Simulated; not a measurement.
# WSe2: single-point calculation (part 1 of 2)

System: WSe2 (P-3m1, 54 atoms in the cell).
Method: DFT PBE, scalar-relativistic, plane waves, PAW, no spin polarisation.

The structure derives from a Materials Project entry. Figures and captions count atoms from 1; the log counts them from 0 in places.

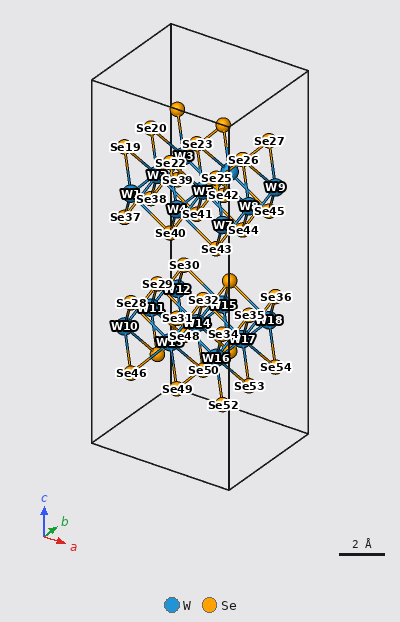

Figure 1. The input geometry (ball-and-stick view of the cell of the calculation, with the vacuum cut short, seen slightly off an axis; atoms are numbered from 1 in the order of the input). An atom can appear more than once, as a periodic image. Near neighbours in the periodic cell (some may lie outside the picture): W has 6 Se at 2.54 Å; Se has 3 W at 2.54 Å.

The input:
```yaml
crystal:
  lattice:
    - [9.95356, 0.0, 0.0]
    - [-4.97678, 8.620036, 0.0]
    - [0.0, 0.0, 24.068519]
  atoms:
    - { symbol: W, position: [0.222222, 0.111111, 0.141538] }
    - { symbol: W, position: [0.222222, 0.444444, 0.141538] }
    - { symbol: W, position: [0.222222, 0.777778, 0.141538] }
    - { symbol: W, position: [0.555556, 0.111111, 0.141538] }
    - { symbol: W, position: [0.555556, 0.444444, 0.141538] }
    - { symbol: W, position: [0.555556, 0.777778, 0.141538] }
    - { symbol: W, position: [0.888889, 0.111111, 0.141538] }
    - { symbol: W, position: [0.888889, 0.444444, 0.141538] }
    - { symbol: W, position: [0.888889, 0.777778, 0.141538] }
    - { symbol: W, position: [0.111111, 0.222222, 0.858462] }
    - { symbol: W, position: [0.111111, 0.555556, 0.858462] }
    - { symbol: W, position: [0.111111, 0.888889, 0.858462] }
    - { symbol: W, position: [0.444444, 0.222222, 0.858462] }
    - { symbol: W, position: [0.444444, 0.555556, 0.858462] }
    - { symbol: W, position: [0.444444, 0.888889, 0.858462] }
    - { symbol: W, position: [0.777778, 0.222222, 0.858462] }
    - { symbol: W, position: [0.777778, 0.555556, 0.858462] }
    - { symbol: W, position: [0.777778, 0.888889, 0.858462] }
    - { symbol: Se, position: [0.111111, 0.222222, 0.210594] }
    - { symbol: Se, position: [0.111111, 0.555556, 0.210594] }
    - { symbol: Se, position: [0.111111, 0.888889, 0.210594] }
    - { symbol: Se, position: [0.444444, 0.222222, 0.210594] }
    - { symbol: Se, position: [0.444444, 0.555556, 0.210594] }
    - { symbol: Se, position: [0.444444, 0.888889, 0.210594] }
    - { symbol: Se, position: [0.777778, 0.222222, 0.210594] }
    - { symbol: Se, position: [0.777778, 0.555556, 0.210594] }
    - { symbol: Se, position: [0.777778, 0.888889, 0.210594] }
    - { symbol: Se, position: [0.222222, 0.111111, 0.927562] }
    - { symbol: Se, position: [0.222222, 0.444444, 0.927562] }
    - { symbol: Se, position: [0.222222, 0.777778, 0.927562] }
    - { symbol: Se, position: [0.555556, 0.111111, 0.927562] }
    - { symbol: Se, position: [0.555556, 0.444444, 0.927562] }
    - { symbol: Se, position: [0.555556, 0.777778, 0.927562] }
    - { symbol: Se, position: [0.888889, 0.111111, 0.927562] }
    - { symbol: Se, position: [0.888889, 0.444444, 0.927562] }
    - { symbol: Se, position: [0.888889, 0.777778, 0.927562] }
    - { symbol: Se, position: [0.111111, 0.222222, 0.072438] }
    - { symbol: Se, position: [0.111111, 0.555556, 0.072438] }
    - { symbol: Se, position: [0.111111, 0.888889, 0.072438] }
    - { symbol: Se, position: [0.444444, 0.222222, 0.072438] }
    - { symbol: Se, position: [0.444444, 0.555556, 0.072438] }
    - { symbol: Se, position: [0.444444, 0.888889, 0.072438] }
    - { symbol: Se, position: [0.777778, 0.222222, 0.072438] }
    - { symbol: Se, position: [0.777778, 0.555556, 0.072438] }
    - { symbol: Se, position: [0.777778, 0.888889, 0.072438] }
    - { symbol: Se, position: [0.222222, 0.111111, 0.789406] }
    - { symbol: Se, position: [0.222222, 0.444444, 0.789406] }
    - { symbol: Se, position: [0.222222, 0.777778, 0.789406] }
    - { symbol: Se, position: [0.555556, 0.111111, 0.789406] }
    - { symbol: Se, position: [0.555556, 0.444444, 0.789406] }
    - { symbol: Se, position: [0.555556, 0.777778, 0.789406] }
    - { symbol: Se, position: [0.888889, 0.111111, 0.789406] }
    - { symbol: Se, position: [0.888889, 0.444444, 0.789406] }
    - { symbol: Se, position: [0.888889, 0.777778, 0.789406] }
basis:
  ecutwfc: 420
  fft_grid_basis: typed
kpoints:
  mp_grid: { grid: [3, 3, 1] }
hamiltonian:
  xc: pbe
  pseudopotentials: { kind: paw }
scf:
  occupations: { method: gaussian, width: 0.05 }
output:
  forces: true
  stress: false
  eigenvalues: true
  bader: false
  write_density: true
  volumetric_format: npy
```

Launch command:
```bash
dft run input.yaml --threads 8 --pin off --max-ram 16384MiB --backend cpu --events-out ev --progress --plain --runs-dir out
```

Log:
```
Warning: the atoms were moved onto the symmetric positions of the space group found under crystal.symmetry.tolerance 1.0e-5 (fractional; no operation is sought that the atoms, as they stand in a round, miss by more than twice it, and no atom is moved by as much as it), and the run uses the moved positions. Before a round's move an operation carried an atom to 1.33e-5 Å from where it should land, the largest such distance. Atom 4 (counting from 0) moved farthest, by 7.66e-6 Å; the longest move in fractions of the cell, of whichever atom, is 0.06 of the tolerance, in 1 round. To run the atoms as typed, lower crystal.symmetry.tolerance until the operations that they miss are no longer found, or set crystal.symmetry.detect: false (a key that needs symmetry detection or time reversal refuses this as the deck is read). The positions used, in the order of the run's atom list: position: [0.22222222222222224, 0.11111111111111112, 0.141538]; position: [0.22222222222222224, 0.4444444444444445, 0.141538]; position: [0.22222222222222224, 0.7777777777777778, 0.141538]; position: [0.5555555555555556, 0.11111111111111112, 0.141538]; position: [0.5555555555555556, 0.4444444444444445, 0.141538]; position: [0.5555555555555556, 0.7777777777777778, 0.141538]; position: [0.888888888888889, 0.11111111111111112, 0.141538]; position: [0.888888888888889, 0.4444444444444445, 0.141538]; position: [0.888888888888889, 0.7777777777777778, 0.141538]; position: [0.11111111111111112, 0.22222222222222224, 0.858462]; position: [0.11111111111111112, 0.5555555555555556, 0.858462]; position: [0.11111111111111112, 0.888888888888889, 0.858462]; position: [0.4444444444444445, 0.22222222222222224, 0.858462]; position: [0.4444444444444445, 0.5555555555555556, 0.858462]; position: [0.4444444444444445, 0.888888888888889, 0.858462]; position: [0.7777777777777778, 0.22222222222222224, 0.858462]; position: [0.7777777777777778, 0.5555555555555556, 0.858462]; position: [0.7777777777777778, 0.888888888888889, 0.858462]; position: [0.11111111111111112, 0.22222222222222224, 0.210594]; position: [0.11111111111111112, 0.5555555555555556, 0.210594]; position: [0.11111111111111112, 0.888888888888889, 0.210594]; position: [0.4444444444444445, 0.22222222222222224, 0.210594]; position: [0.4444444444444445, 0.5555555555555556, 0.210594]; position: [0.4444444444444445, 0.888888888888889, 0.210594]; position: [0.7777777777777778, 0.22222222222222224, 0.210594]; position: [0.7777777777777778, 0.5555555555555556, 0.210594]; position: [0.7777777777777778, 0.888888888888889, 0.210594]; position: [0.22222222222222224, 0.11111111111111112, 0.927562]; position: [0.22222222222222224, 0.4444444444444445, 0.927562]; position: [0.22222222222222224, 0.7777777777777778, 0.927562]; position: [0.5555555555555556, 0.11111111111111112, 0.927562]; position: [0.5555555555555556, 0.4444444444444445, 0.927562]; position: [0.5555555555555556, 0.7777777777777778, 0.927562]; position: [0.888888888888889, 0.11111111111111112, 0.927562]; position: [0.888888888888889, 0.4444444444444445, 0.927562]; position: [0.888888888888889, 0.7777777777777778, 0.927562]; position: [0.11111111111111112, 0.22222222222222224, 0.072438]; position: [0.11111111111111112, 0.5555555555555556, 0.072438]; position: [0.11111111111111112, 0.888888888888889, 0.072438]; position: [0.4444444444444445, 0.22222222222222224, 0.072438]; position: [0.4444444444444445, 0.5555555555555556, 0.072438]; position: [0.4444444444444445, 0.888888888888889, 0.072438]; position: [0.7777777777777778, 0.22222222222222224, 0.072438]; position: [0.7777777777777778, 0.5555555555555556, 0.072438]; position: [0.7777777777777778, 0.888888888888889, 0.072438]; position: [0.22222222222222224, 0.11111111111111112, 0.789406]; position: [0.22222222222222224, 0.4444444444444445, 0.789406]; position: [0.22222222222222224, 0.7777777777777778, 0.789406]; position: [0.5555555555555556, 0.11111111111111112, 0.789406]; position: [0.5555555555555556, 0.4444444444444445, 0.789406]; position: [0.5555555555555556, 0.7777777777777778, 0.789406]; position: [0.888888888888889, 0.11111111111111112, 0.789406]; position: [0.888888888888889, 0.4444444444444445, 0.789406]; position: [0.888888888888889, 0.7777777777777778, 0.789406]; The lattice was moved too: crystal.lattice keeps the space group found at crystal.symmetry.tolerance 1.0e-5 only nearly: the operation that it misses by the most changes a squared length by the fraction 3.66e-8. The run uses the lattice that is a stretch of the typed one, with no rotation, onto the one that keeps every operation to a double's rounding (on a very oblique basis the stretch itself rounds by more); the deck's lattice vector that moved farthest moved by 1.05e-7 Å. To run the lattice as typed, set crystal.symmetry.tolerance under 3.65e-8, the least fraction by which an operation that the lattice misses changes a squared length (the same key also sets how far an atom may lie from its image, so lowering it can lose operations that the atoms keep only within it), or set crystal.symmetry.detect: false, as for the atoms. crystal.lattice made exact, in Å and degrees: [[9.953560105024266, 0.0, 0.0], [-4.976780052512133, 8.620035909046319, 0.0], [0.0, 0.0, 24.068519]]. Pasted over the deck's crystal.lattice, beside positions in fractional coordinates, it runs the same cell (given as lengths and angles, that cell in the form's own orientation, a rigid turn of the misfit's size from the one run here, for which a checkpoint.post_process_only pass over this run's state can be refused: where this run relaxes nothing, give such a pass this deck's own crystal.lattice, as typed; behind a relaxation, as crystal.lattice, the state's own cell, identity.cell in its checkpoint.json), and a matrix so pasted ends this notice, except on a very skew basis of the lattice, where the rounding of the pasted numbers themselves can read as a misfit: the cell is then moved again, and that move is told again. The lattice as run is in this notice's lattice.as_run_ang field (Run.prep()["deck_notices"] in Python, the deck_notice line of an events file, deck_notices of dft run --dry-run=json, or deck_notices in record.json in the deck's checkpoint.write directory).
Engine: dft, aarch64-unknown-linux-gnu
Pseudopotentials: kind: paw
Pseudopotential: W, paw, valence charge 14, recommended cutoff 420 eV (normal), W.paw
Pseudopotential: Se, paw, valence charge 16, recommended cutoff 420 eV (normal), Se.paw
Functional definition: PBE
  parameter kappa = 0.804
  parameter beta = 0.06672455060314922
  exchange = pbe_x(kappa = kappa, mu = beta*pi^2/3)
  correlation = pbe_c(beta = beta)
Crystal: 54 atoms, lattice volume = 2065.080 Å³
Basis set: ecut = 420 eV, 40437 PW (Γ), exchange–correlation on 144×144×324 points (8 copies of the dense FFT grid, shifted against one another)
Bands: 497, of which v1, the nominal top of the filled ones, is band 414 counted from 1 (413 counted from 0)
Symmetry: 108 space group operations
Space group: P-3m1 (ITA 164), of the structure as read, at distance tolerance 1.3e-4 Å
k-points: 3 of 9
Non-local potential: W, projectors of the file, l = 0: 3, l = 1: 2, l = 2: 2, l = 3: 1
Non-local potential: Se, projectors of the file, l = 0: 2, l = 1: 2, l = 2: 3, l = 3: 1
PAW form: soft (Blöchl's): semilocal exchange-correlation on the pseudo side does not see the compensation charge
PAW one-centre angular grid: W, 590 points (default); XC on 64 Gauss nodes
PAW one-centre angular grid: Se, 590 points (default); XC on 64 Gauss nodes
Initial density: superposition of atomic densities (neutral atoms: chi_scale 0, normalization atom), corrected by the library's trained network
Initial wavefunctions: pseudopotential atomic-orbital guess
Functional: x = pbe(κ = 0.804, μ = 0.2195149727645171), c = pbe(β = 0.06672455060314922)
SCF iter   1: F=—  HF=-383843.645573 eV  |F-HF|=—  |Δ(HF+E_count)|=         —  Δρ=3.46e-3  dr2=4.60e-1  ethr=1.77e-3  ⟨swp⟩=7.3  Hψ=5778  notcnv=0  defer=13
preconditioner: auto → Resta (q_TF=auto, 2.343 Å⁻¹)  ε∞=4.0  [insulator: Δε(μ)=1.445 eV  Ē_g=8.562 eV  σ=0.050 eV  W_gap=1.00  n_scr=472 (ndim 8)  ℏωp=14.7 eV  f_vac=0.459  D(μ)=0.00/eV (n_scr^D=0)  ε∞_Penn≈4.0  vacuum switching on, ρ_ref=5.3e-3 e/Å³]
SCF iter   2: F=—  HF=-383843.688214 eV  |F-HF|=—  |Δ(HF+E_count)|=   4.26e-2  Δρ=2.04e-3  dr2=1.64e-1  ethr=5.56e-5  ⟨swp⟩=2.0  Hψ=2184  notcnv=0  defer=230
SCF iter   3: F=—  HF=-383843.693837 eV  |F-HF|=—  |Δ(HF+E_count)|=   5.62e-3  Δρ=1.35e-3  dr2=1.59e-2  ethr=1.99e-5  ⟨swp⟩=2.0  Hψ=1603  notcnv=0  defer=179
automatic band count: iteration 3 solves 480 bands in place of 497: the levels show a gap, and the empty bands left out lie too high to hold charge; the band table lists the bands solved (type scf.n_extra_bands for more)
SCF iter   4: F=—  HF=-383843.715384 eV  |F-HF|=—  |Δ(HF+E_count)|=   2.15e-2  Δρ=2.84e-4  dr2=2.38e-3  ethr=1.92e-6  ⟨swp⟩=3.7  Hψ=2391  notcnv=0  defer=179
SCF iter   5: F=—  HF=-383843.716030 eV  |F-HF|=—  |Δ(HF+E_count)|=   6.46e-4  Δρ=7.12e-5  dr2=1.54e-4  ethr=2.88e-7  ⟨swp⟩=2.7  Hψ=2099  notcnv=0  defer=179
SCF iter   6: F=—  HF=-383843.715964 eV  |F-HF|=—  |Δ(HF+E_count)|=   6.63e-5  Δρ=2.82e-5  dr2=3.22e-5  ethr=1.86e-8  ⟨swp⟩=2.0  Hψ=2423  notcnv=0  defer=179
SCF iter   7: F=—  HF=-383843.715895 eV  |F-HF|=—  |Δ(HF+E_count)|=   6.88e-5  Δρ=1.04e-5  dr2=6.75e-6  ethr=3.89e-9  ⟨swp⟩=2.0  Hψ=1848  notcnv=0  defer=179
SCF iter   8: F=—  HF=-383843.715898 eV  |F-HF|=—  |Δ(HF+E_count)|=   2.84e-6  Δρ=2.33e-6  dr2=2.60e-7  ethr=8.15e-10  ⟨swp⟩=2.0  Hψ=1747  notcnv=0  defer=179
SCF iter   9: F=-383843.715898 eV  HF=-383843.715898 eV  |F-HF|=2.72e-8  |Δ(HF+E_count)|=   2.48e-7  Δρ=6.79e-7  dr2=1.51e-8  ethr=1.21e-11  ⟨swp⟩=11.7  Hψ=6647  notcnv=0
SCF 1 converged in 9 iterations: F = -383843.715898 eV  dr2 = 1.51e-8
  greatest PAW one-centre occupation: 1.000 electrons in one spin orbital (limit 2), on the Se atom at site 44 (counted from 0), in its partial waves of l = 2
SCF converged after 9 iterations
Free energy (F): -383843.715898 eV
Harris-Foulkes:  -383843.715898 eV  (|F-HF|=2.72e-8)
Internal energy: -383843.715898 eV  (E = F + TS)
E sigma→0 (E₀):  -383843.715898 eV
Fermi energy:    5.079666 eV
--- Per-component energies (eV) ---
  E_band       = -22045.291793
  E_kinetic    = 12395.054141
  E_local      = -742480.100023  (includes V_loc(G=0)·N_el)
  E_nonlocal   = -21417.701653
  E_hartree    = 365845.729281
  E_xc         = -8568.802053
  E_vxc        = -7849.939259  (∫ρ·V_xc dr)
  E_paw        = -222940.389164  (= ΣΔE_a)
  E_vpaw       = 5616.036466  (= ΣTr[D̂ρ^β])
  E_aug_tail   = -0.022282  (compensation charges beyond the density's cutoff)
  E_ewald      = 233322.515855
  E_smearing   = -0.000000  (= −TS)
  E_closure    = -0.000000  (closes the sum)
  Σ components = -383843.715898   (vs F -383843.715898, Δ=0.00e0)
```

Run time: the run behind this (54 atoms in its input) took 34 s (wall time) on 8 threads of Arm Neoverse V2, with a peak memory of 12 GiB. The host was shared with other jobs. The program was a development build.
